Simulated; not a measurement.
# C₂HCl₂F: a spread of methods and bases

Aim: run C₂HCl₂F under a spread of inputs, and see what each costs and gives.

Method: the settings change from run to run; program: unnamed code, Gaussian basis.

## (1) The geometry

An earlier PBE0-D4 in a triple-zeta def2 set relaxation fixed the geometry.

SMILES `FC=C(Cl)Cl`, 6 atoms, charge 0, spin multiplicity 1.

Atoms are counted from 1 here; the program's logs count them from 0.

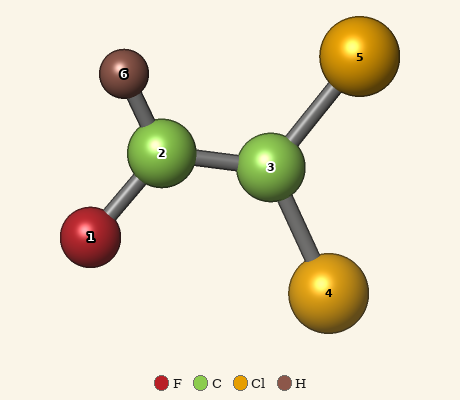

The structure; fluorine red, carbon green, chlorine amber, hydrogen brown; atoms are numbered from 1 in the order of the file.

## (2) SPW92/def2-mTZVPP

Input file in.yaml:

```yaml
crystal:
  periodic: [false, false, false]
  atoms:
    - {symbol: F, position_ang: [0.369818, -1.453511, 1.016624]}
    - {symbol: C, position_ang: [0.335196, -0.183694, 0.639137]}
    - {symbol: C, position_ang: [-0.249498, 0.193870, -0.489926]}
    - {symbol: Cl, position_ang: [-1.002742, -0.907113, -1.549257]}
    - {symbol: Cl, position_ang: [-0.269601, 1.845147, -0.936707]}
    - {symbol: H, position_ang: [0.816836, 0.505301, 1.320128]}
basis:
  gaussian: {orbitals: def2-mTZVPP}
hamiltonian: {xc: {name: SPW92}}
output: {forces: true}
```

Run with:

```console
dft run in.yaml --threads 4 --pin off --events-out ev --progress --plain --max-ram 10444MiB
```

Standard output:

```text
Functional definition: SPW92
  name "SPW92"
  cite "Dirac, Proc. Camb. Phil. Soc. 26, 376 (1930) doi:10.1017/S0305004100016108"
  cite "Slater, Phys. Rev. 81, 385 (1951) doi:10.1103/PhysRev.81.385"
  cite "Perdew & Wang, Phys. Rev. B 45, 13244 (1992) doi:10.1103/PhysRevB.45.13244"
  exchange = slater_x
  correlation = pw_c
1102 factors; their error is unknown
mean field evaluation 1: about -29730.4605 eV, gradient 5.2e1 eV
mean field evaluation 2: about -29716.8699 eV, gradient 8.7e1 eV
mean field evaluation 4: about -29736.5777 eV, gradient 4.8e0 eV
mean field evaluation 8: about -29736.6273 eV, gradient 3.8e-2 eV
mean field evaluation 16: about -29736.6118 eV, gradient 4.8e-5 eV
mean field -29736.61184249 eV, -1092.8003290120 hartree, gradient 4.8e-5 eV, S^2 0.000000; 0 other end points of the search recorded, 0 dependent functions left out
the calculation of the forces begins
reference -29736.61187155 eV, -1092.8003300800 hartree; 28, 28 occupied and 93, 93 virtual orbitals, 1102 factors
Total energy: -29736.61187155 eV, -1092.8003300800 hartree
Atom 0 at     0.369818    -1.453511     1.016624 Å, force    -0.035419    -0.073524    -0.044398 eV/Å
Atom 1 at     0.335196    -0.183694     0.639137 Å, force    -0.052158    -0.252773    -0.029474 eV/Å
Atom 2 at    -0.249498     0.193870    -0.489926 Å, force    -0.075673     0.008176    -0.136132 eV/Å
Atom 3 at    -1.002742    -0.907113    -1.549257 Å, force    -0.030860    -0.099190    -0.029830 eV/Å
Atom 4 at    -0.269601     1.845147    -0.936707 Å, force    -0.000017     0.141684    -0.035298 eV/Å
Atom 5 at     0.816836     0.505301     1.320128 Å, force     0.194128     0.275627     0.275132 eV/Å
Dipole moment:     0.093961     0.157945     0.126988 e Å
```

Run time: 0.55 s. Hardware: 4 threads of Arm Neoverse V2, shared host.

Largest force 0.435 eV/Å, dipole 1.07 D.

## (3) RPBE/x2c-TZVPPall

Changes to in.yaml since step 2:

```diff
@@ -10,4 +10,4 @@
 basis:
-  gaussian: {orbitals: def2-mTZVPP}
-hamiltonian: {xc: {name: SPW92}}
+  gaussian: {orbitals: x2c-TZVPPall}
+hamiltonian: {xc: {name: RPBE}}
 output: {forces: true}
```

The command is unchanged.

Standard output:

```text
Functional definition: RPBE
  name "RPBE"
  cite "Hammer, Hansen & Nørskov, Phys. Rev. B 59, 7413 (1999) doi:10.1103/PhysRevB.59.7413"
  cite "Perdew, Burke & Ernzerhof, Phys. Rev. Lett. 77, 3865 (1996) doi:10.1103/PhysRevLett.77.3865"
  parameter kappa = 0.804
  parameter beta = 0.06672455060314922
  exchange = rpbe_x(kappa = kappa, mu = beta*pi^2/3)
  correlation = pbe_c(beta = beta)
1169 factors; their error is unknown
mean field evaluation 1: about -29925.8894 eV, gradient 5.3e1 eV
mean field evaluation 2: about -29910.4165 eV, gradient 9.2e1 eV
mean field evaluation 4: about -29932.2983 eV, gradient 4.2e0 eV
mean field evaluation 8: about -29932.3329 eV, gradient 4.3e-2 eV
mean field evaluation 16: about -29932.3131 eV, gradient 4.6e-4 eV
mean field -29932.31311305 eV, -1099.9922180539 hartree, gradient 4.7e-5 eV, S^2 0.000000; 0 other end points of the search recorded, 0 dependent functions left out
the calculation of the forces begins
reference -29932.31314166 eV, -1099.9922191053 hartree; 28, 28 occupied and 163, 163 virtual orbitals, 1169 factors
Total energy: -29932.31314166 eV, -1099.9922191053 hartree
Relativity: scalar
Atom 0 at     0.369818    -1.453511     1.016624 Å, force     0.071923    -1.055401     0.390125 eV/Å
Atom 1 at     0.335196    -0.183694     0.639137 Å, force     0.331273     0.474054     0.468286 eV/Å
Atom 2 at    -0.249498     0.193870    -0.489926 Å, force    -0.211395     0.182590    -0.419809 eV/Å
Atom 3 at    -1.002742    -0.907113    -1.549257 Å, force    -0.311096    -0.448775    -0.438882 eV/Å
Atom 4 at    -0.269601     1.845147    -0.936707 Å, force    -0.006244     0.678918    -0.180095 eV/Å
Atom 5 at     0.816836     0.505301     1.320128 Å, force     0.125540     0.168614     0.180375 eV/Å
Dipole moment:     0.084919     0.138987     0.115705 e Å
```

Run time: 1.4 s. Hardware: 4 threads of Arm Neoverse V2, shared host.

Largest force 1.127 eV/Å, dipole 0.96 D.

## (4) r2SCAN/aug-cc-pVDZ

Changes to in.yaml since step 3:

```diff
@@ -10,4 +10,3 @@
 basis:
-  gaussian: {orbitals: x2c-TZVPPall}
-hamiltonian: {xc: {name: RPBE}}
-output: {forces: true}
+  gaussian: {orbitals: aug-cc-pVDZ}
+hamiltonian: {xc: {name: r2SCAN}}
```

Launched as before.

Standard output:

```text
Functional definition: r2SCAN
  name "r2SCAN"
  cite "Furness, Kaplan, Ning, Perdew & Sun, J. Phys. Chem. Lett. 11, 8208 (2020) doi:10.1021/acs.jpclett.0c02405"
  cite "Furness, Kaplan, Ning, Perdew & Sun, J. Phys. Chem. Lett. 11, 9248 (2020) doi:10.1021/acs.jpclett.0c03077"
  parent r2scan
  parameter k0 = 0.174
  parameter k1 = 0.065
  parameter a1 = 4.9479
  exchange = r2scan_x(k0 = k0, k1 = k1, a1 = a1)
  correlation = r2scan_c
1354 factors; their error is unknown
mean field evaluation 1: about -29842.4120 eV, gradient 4.9e1 eV
mean field evaluation 2: about -29832.3350 eV, gradient 7.6e1 eV
mean field evaluation 4: about -29848.2624 eV, gradient 3.5e0 eV
mean field evaluation 8: about -29848.2956 eV, gradient 1.7e-1 eV
mean field evaluation 16: about -29848.2492 eV, gradient 4.1e-4 eV
mean field -29848.24915299 eV, -1096.9029245026 hartree, gradient 3.7e-5 eV, S^2 0.000000; 0 other end points of the search recorded, 0 dependent functions left out
reference -29848.24917879 eV, -1096.9029254505 hartree; 28, 28 occupied and 104, 104 virtual orbitals, 1354 factors
Total energy: -29848.24917879 eV, -1096.9029254505 hartree
```

Wall time 2.4 s (4 threads of Arm Neoverse V2, shared host).

## (5) rPW86-PBE/def2-mTZVPP

Options: atoms shaken by 0.03 Å, finite nuclei.

Input file in.yaml:

```yaml
crystal:
  periodic: [false, false, false]
  atoms:
    - {symbol: F, position_ang: [0.330535, -1.449704, 1.046109]}
    - {symbol: C, position_ang: [0.325396, -0.194643, 0.645928]}
    - {symbol: C, position_ang: [-0.228213, 0.182802, -0.492802]}
    - {symbol: Cl, position_ang: [-0.990279, -0.910782, -1.568658]}
    - {symbol: Cl, position_ang: [-0.294510, 1.852304, -0.937829]}
    - {symbol: H, position_ang: [0.815084, 0.516728, 1.345887]}
basis:
  gaussian: {orbitals: def2-mTZVPP, nuclear_model: gaussian}
hamiltonian: {xc: {name: rPW86-PBE}}
```

The command is unchanged.

Standard output:

```text
Functional definition: rPW86-PBE
  name "rPW86-PBE"
  cite "Murray, Lee & Langreth, J. Chem. Theory Comput. 5, 2754 (2009) doi:10.1021/ct900365q"
  cite "Perdew, Burke & Ernzerhof, Phys. Rev. Lett. 77, 3865 (1996) doi:10.1103/PhysRevLett.77.3865"
  parent pbe
  exchange = rpw86_x
  correlation = pbe_c
1102 factors; their error is unknown
mean field evaluation 1: about -29876.9988 eV, gradient 5.3e1 eV
mean field evaluation 2: about -29863.8716 eV, gradient 8.7e1 eV
mean field evaluation 4: about -29883.1054 eV, gradient 4.2e0 eV
mean field evaluation 8: about -29883.1407 eV, gradient 1.4e-1 eV
mean field evaluation 16: about -29883.1266 eV, gradient 2.2e-4 eV
mean field -29883.12659388 eV, -1098.1846468143 hartree, gradient 5.3e-5 eV, S^2 0.000000; 0 other end points of the search recorded, 0 dependent functions left out
reference -29883.12667847 eV, -1098.1846499229 hartree; 28, 28 occupied and 93, 93 virtual orbitals, 1102 factors
Total energy: -29883.12667847 eV, -1098.1846499229 hartree
```

It took 1.8 s on 4 threads of Arm Neoverse V2, shared host.

## (6) B3LYP/STO-3G

Set apart from the defaults: unrestricted orbitals, D4 dispersion.

Input file in.yaml:

```yaml
crystal:
  periodic: [false, false, false]
  atoms:
    - {symbol: F, position_ang: [0.369818, -1.453511, 1.016624]}
    - {symbol: C, position_ang: [0.335196, -0.183694, 0.639137]}
    - {symbol: C, position_ang: [-0.249498, 0.193870, -0.489926]}
    - {symbol: Cl, position_ang: [-1.002742, -0.907113, -1.549257]}
    - {symbol: Cl, position_ang: [-0.269601, 1.845147, -0.936707]}
    - {symbol: H, position_ang: [0.816836, 0.505301, 1.320128]}
basis:
  gaussian: {orbitals: STO-3G}
magnetization: {spin_polarized: true, initial_magnetization: 0}
hamiltonian: {xc: {name: B3LYP}, dispersion: d4}
```

The command is unchanged.

Standard output:

```text
Functional definition: B3LYP
  name "B3LYP"
  cite "Stephens, Devlin, Chabalowski & Frisch, J. Phys. Chem. 98, 11623 (1994) doi:10.1021/j100096a001"
  cite "Becke, Phys. Rev. A 38, 3098 (1988) doi:10.1103/PhysRevA.38.3098"
  cite "Lee, Yang & Parr, Phys. Rev. B 37, 785 (1988) doi:10.1103/PhysRevB.37.785"
  cite "Vosko, Wilk & Nusair, Can. J. Phys. 58, 1200 (1980) doi:10.1139/p80-159"
  parameter a0 = 0.2
  parameter ax = 0.72
  parameter ac = 0.81
  exchange = (1 - a0 - ax)*slater_x + ax*b88_x + a0*exact_x
  correlation = (1 - ac)*vwn_rpa_c + ac*lyp_c
426 factors; integrals over basis functions are off by at most 3.3e-5 eV
mean field evaluation 1: about -29510.8009 eV, gradient 1.5e1 eV
mean field evaluation 2: about -29509.3606 eV, gradient 2.3e1 eV
mean field evaluation 4: about -29512.3533 eV, gradient 1.1e0 eV
mean field evaluation 8: about -29512.3426 eV, gradient 1.8e-2 eV
mean field -29512.34260576 eV, -1084.5585865772 hartree, gradient 4.5e-6 eV, S^2 0.000000; 0 other end points of the search recorded, 0 dependent functions left out
reference -29512.34276167 eV, -1084.5585923070 hartree; 28, 28 occupied and 6, 6 virtual orbitals, 426 factors
Total energy: -29512.60045579 eV, -1084.5680623912 hartree
```

Wall time 0.45 s (4 threads of Arm Neoverse V2, shared host).

⟨S²⟩ 0.000.

## (7) RPBE/def2-SVP

Set apart from the defaults: unrestricted orbitals, D3(BJ) dispersion, high accuracy.

Changes to in.yaml since step 6:

```diff
@@ -10,4 +10,5 @@
 basis:
-  gaussian: {orbitals: STO-3G}
+  gaussian: {orbitals: def2-SVP}
 magnetization: {spin_polarized: true, initial_magnetization: 0}
-hamiltonian: {xc: {name: B3LYP}, dispersion: d4}
+hamiltonian: {xc: {name: RPBE}, dispersion: d3bj}
+accuracy: high
```

Launched as before.

Standard output:

```text
Functional definition: RPBE
  name "RPBE"
  cite "Hammer, Hansen & Nørskov, Phys. Rev. B 59, 7413 (1999) doi:10.1103/PhysRevB.59.7413"
  cite "Perdew, Burke & Ernzerhof, Phys. Rev. Lett. 77, 3865 (1996) doi:10.1103/PhysRevLett.77.3865"
  parameter kappa = 0.804
  parameter beta = 0.06672455060314922
  exchange = rpbe_x(kappa = kappa, mu = beta*pi^2/3)
  correlation = pbe_c(beta = beta)
1782 factors; integrals over basis functions are off by at most 1.1e-8 eV
mean field evaluation 1: about -29833.1894 eV, gradient 2.7e1 eV
mean field evaluation 2: about -29826.9389 eV, gradient 4.3e1 eV
mean field evaluation 4: about -29836.9025 eV, gradient 4.3e0 eV
mean field evaluation 8: about -29836.9884 eV, gradient 4.4e-1 eV
mean field evaluation 16: about -29836.9890 eV, gradient 2.8e-5 eV
mean field -29836.98897775 eV, -1096.4891206947 hartree, gradient 4.5e-8 eV, S^2 0.000000; 0 other end points of the search recorded, 0 dependent functions left out
reference -29836.98897974 eV, -1096.4891207678 hartree; 28, 28 occupied and 55, 55 virtual orbitals, 1782 factors
Total energy: -29837.86794614 eV, -1096.5214221872 hartree
```

Run time: 2.2 s. Hardware: 4 threads of Arm Neoverse V2, shared host; peak memory 0.26 GiB.

⟨S²⟩ 0.000.

## (8) B2GP-PLYP/def2-TZVPP

Changes to in.yaml since step 7:

```diff
@@ -10,5 +10,4 @@
 basis:
-  gaussian: {orbitals: def2-SVP}
-magnetization: {spin_polarized: true, initial_magnetization: 0}
-hamiltonian: {xc: {name: RPBE}, dispersion: d3bj}
-accuracy: high
+  gaussian: {orbitals: def2-TZVPP}
+hamiltonian: {xc: {name: B2GP-PLYP}}
+output: {forces: true}
```

Same command.

Standard output:

```text
Functional definition: B2GP-PLYP
  name "B2GP-PLYP"
  cite "Karton, Tarnopolsky, Lamère, Schatz & Martin, J. Phys. Chem. A 112, 12868 (2008) doi:10.1021/jp801805p"
  cite "Becke, Phys. Rev. A 38, 3098 (1988) doi:10.1103/PhysRevA.38.3098"
  cite "Lee, Yang & Parr, Phys. Rev. B 37, 785 (1988) doi:10.1103/PhysRevB.37.785"
  parameter a = 0.65
  parameter c = 0.36
  exchange = (1 - a)*b88_x + a*exact_x
  correlation = (1 - c)*lyp_c + c*(mp2_os + mp2_ss)
1189 factors; integrals over basis functions are off by at most 6.9e-4 eV
mean field evaluation 1: about -29828.2784 eV, gradient 2.4e1 eV
mean field evaluation 2: about -29828.4960 eV, gradient 2.4e1 eV
mean field evaluation 4: about -29829.7585 eV, gradient 3.6e0 eV
mean field evaluation 8: about -29829.7913 eV, gradient 8.3e-2 eV
mean field evaluation 16: about -29829.7914 eV, gradient 6.6e-5 eV
mean field -29829.79137595 eV, -1096.2246137075 hartree, gradient 4.6e-6 eV, S^2 0.000000; 0 other end points of the search recorded, 0 dependent functions left out
13 core orbitals not correlated: weight in the atoms' cores, before any rotation towards them, 1.000 or more for the frozen orbitals, at most 0.000 for the correlated occupied ones
reference -29829.79148713 eV, -1096.2246177932 hartree; 15, 15 occupied and 163, 163 virtual orbitals, 1189 factors
second order -29.36971655 eV of doubles, -0.00000000 eV of singles
the calculation of the forces begins
Total energy: -29840.36458509 eV, -1096.6131719765 hartree
Atom 0 at     0.369818    -1.453511     1.016624 Å, force     0.005848    -0.203227     0.060956 eV/Å
Atom 1 at     0.335196    -0.183694     0.639137 Å, force     0.123110     0.317110     0.138825 eV/Å
Atom 2 at    -0.249498     0.193870    -0.489926 Å, force     0.037698    -0.034539     0.075191 eV/Å
Atom 3 at    -1.002742    -0.907113    -1.549257 Å, force    -0.075403    -0.119561    -0.103601 eV/Å
Atom 4 at    -0.269601     1.845147    -0.936707 Å, force     0.001197     0.177098    -0.041965 eV/Å
Atom 5 at     0.816836     0.505301     1.320128 Å, force    -0.092449    -0.136881    -0.129405 eV/Å
Dipole moment:     0.098580     0.169370     0.132323 e Å
```

It took 7 s on 4 threads of Arm Neoverse V2, shared host; peak memory 0.6 GiB.

Largest force 0.367 eV/Å, dipole 1.14 D.

## (9) revPBE/def2-TZVPP

This run has charge +1, multiplicity 2.

Changes to in.yaml since step 8:

```diff
@@ -11,3 +11,4 @@
   gaussian: {orbitals: def2-TZVPP}
-hamiltonian: {xc: {name: B2GP-PLYP}}
-output: {forces: true}
+total_charge: 1
+magnetization: {spin_polarized: true, initial_magnetization: 1}
+hamiltonian: {xc: {name: revPBE}}
```

The command is unchanged.

Standard output:

```text
Functional definition: revPBE
  name "revPBE"
  cite "Zhang & Yang, Phys. Rev. Lett. 80, 890 (1998) doi:10.1103/PhysRevLett.80.890"
  cite "Perdew, Burke & Ernzerhof, Phys. Rev. Lett. 77, 3865 (1996) doi:10.1103/PhysRevLett.77.3865"
  parameter kappa = 1.245
  parameter beta = 0.06672455060314922
  exchange = pbe_x(kappa = kappa, mu = beta*pi^2/3)
  correlation = pbe_c(beta = beta)
1163 factors; their error is unknown
mean field evaluation 1: about -29818.5164 eV, gradient 6.4e1 eV
mean field evaluation 2: about -29674.7780 eV, gradient 1.7e2 eV
mean field evaluation 4: about -29834.7127 eV, gradient 3.6e1 eV
mean field evaluation 8: about -29838.8945 eV, gradient 2.9e-1 eV
mean field evaluation 16: about -29838.8647 eV, gradient 1.1e-3 eV
mean field evaluation 32: about -29837.8353 eV, gradient 3.8e0 eV
mean field -29838.86468095 eV, -1096.5580515159 hartree, gradient 4.6e-6 eV, S^2 0.751882; 2 other end points of the search recorded, 0 dependent functions left out
reference -29838.86471858 eV, -1096.5580528988 hartree; 28, 27 occupied and 163, 164 virtual orbitals, 1163 factors
Total energy: -29838.86471858 eV, -1096.5580528988 hartree
```

Wall time 2.9 s (4 threads of Arm Neoverse V2, shared host); peak memory 0.29 GiB.

⟨S²⟩ 0.752.

## (10) RPA/aug-cc-pVDZ

Set apart from the defaults: charge -1, multiplicity 2, a point charge of 0.50 e beside it, high accuracy.

Changes to in.yaml since step 9:

```diff
@@ -10,5 +10,7 @@
 basis:
-  gaussian: {orbitals: def2-TZVPP}
-total_charge: 1
+  gaussian: {orbitals: aug-cc-pVDZ, point_charges: [{charge: 0.50, position_ang: [3.866, -0.614, 0.419]}]}
+total_charge: -1
 magnetization: {spin_polarized: true, initial_magnetization: 1}
-hamiltonian: {xc: {name: revPBE}}
+hamiltonian: {xc: {name: r2SCAN}}
+correlation: {method: rpa}
+accuracy: high
```

Same command.

Standard output:

```text
Functional definition: r2SCAN
  name "r2SCAN"
  cite "Furness, Kaplan, Ning, Perdew & Sun, J. Phys. Chem. Lett. 11, 8208 (2020) doi:10.1021/acs.jpclett.0c02405"
  cite "Furness, Kaplan, Ning, Perdew & Sun, J. Phys. Chem. Lett. 11, 9248 (2020) doi:10.1021/acs.jpclett.0c03077"
  parent r2scan
  parameter k0 = 0.174
  parameter k1 = 0.065
  parameter a1 = 4.9479
  exchange = r2scan_x(k0 = k0, k1 = k1, a1 = a1)
  correlation = r2scan_c
2645 factors; integrals over basis functions are off by at most 3.5e-9 eV
mean field evaluation 1: about -29845.7238 eV, gradient 3.0e1 eV
mean field evaluation 2: about -29845.7229 eV, gradient 3.0e1 eV
mean field evaluation 4: about -29850.1764 eV, gradient 3.2e0 eV
mean field evaluation 8: about -29850.2250 eV, gradient 2.3e-1 eV
mean field evaluation 16: about -29850.2253 eV, gradient 1.1e-3 eV
mean field evaluation 32: about -29850.2253 eV, gradient 3.0e-8 eV
mean field -29850.22529010 eV, -1096.9755462017 hartree, gradient 3.0e-8 eV, S^2 0.750741; 5 other end points of the search recorded, 0 dependent functions left out
13 core orbitals not correlated: weight in the atoms' cores, before any rotation towards them, 1.000 or more for the frozen orbitals, at most 0.000 for the correlated occupied ones
reference -29790.04863182 eV, -1094.7640947991 hartree; 16, 15 occupied and 103, 104 virtual orbitals, 2645 factors
Total energy: -29821.03639398 eV, -1095.9028740545 hartree
```

Run time: 28 s. Hardware: 4 threads of Arm Neoverse V2, shared host; peak memory 0.89 GiB.

⟨S²⟩ 0.751.

## (11) All runs side by side

| level | charge | multiplicity | geometry | functions | energy (eV) | time |
| --- | --- | --- | --- | --- | --- | --- |
| SPW92/def2-mTZVPP | 0 | 1 | relaxed | 121 | -29736.612 | 0.55 s |
| RPBE/x2c-TZVPPall | 0 | 1 | relaxed | 191 | -29932.313 | 1.4 s |
| r2SCAN/aug-cc-pVDZ | 0 | 1 | relaxed | 132 | -29848.249 | 2.4 s |
| rPW86-PBE/def2-mTZVPP | 0 | 1 | shaken | 121 | -29883.127 | 1.8 s |
| B3LYP/STO-3G | 0 | 1 | relaxed | 34 | -29512.600 | 0.45 s |
| RPBE/def2-SVP | 0 | 1 | relaxed | 83 | -29837.868 | 2.2 s |
| B2GP-PLYP/def2-TZVPP | 0 | 1 | relaxed | 191 | -29840.365 | 7 s |
| revPBE/def2-TZVPP | 1 | 2 | relaxed | 191 | -29838.865 | 2.9 s |
| RPA/aug-cc-pVDZ | -1 | 2 | relaxed, point charge | 132 | -29821.036 | 28 s |

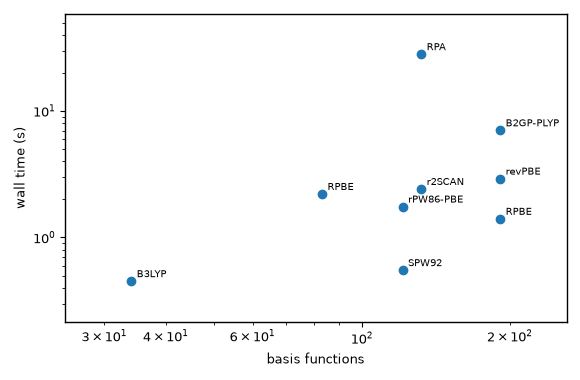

Wall time against the number of basis functions (shared host).

## (12) Results

| quantity | value |
| --- | --- |
| runs | 9 |
| quickest | B3LYP/STO-3G, 0.45 s |
| slowest | RPA/aug-cc-pVDZ, 28 s |
| spread of total energies, same state and geometry | 419.7 eV |
| dipole, same state and geometry | 0.96 to 1.14 D |

Run time spans a factor of 62, from B3LYP/STO-3G to RPA/aug-cc-pVDZ. The jobs differ in tasks and options as well as level. The totals spread over 420 eV; they can't be compared across methods or bases. Some of these runs are scalar-relativistic and others not, which shifts the totals of all-electron atoms past neon by eV; core potentials, where a basis has them, take the core out of the total altogether. At the PBE0-D4/def2-TZVP geometry and in the same state, runs without warnings or point charges leave forces up to 1.13 eV/Å (RPBE/x2c-TZVPPall). At that geometry and state the dipole changes by 18 % between the lowest and highest value.
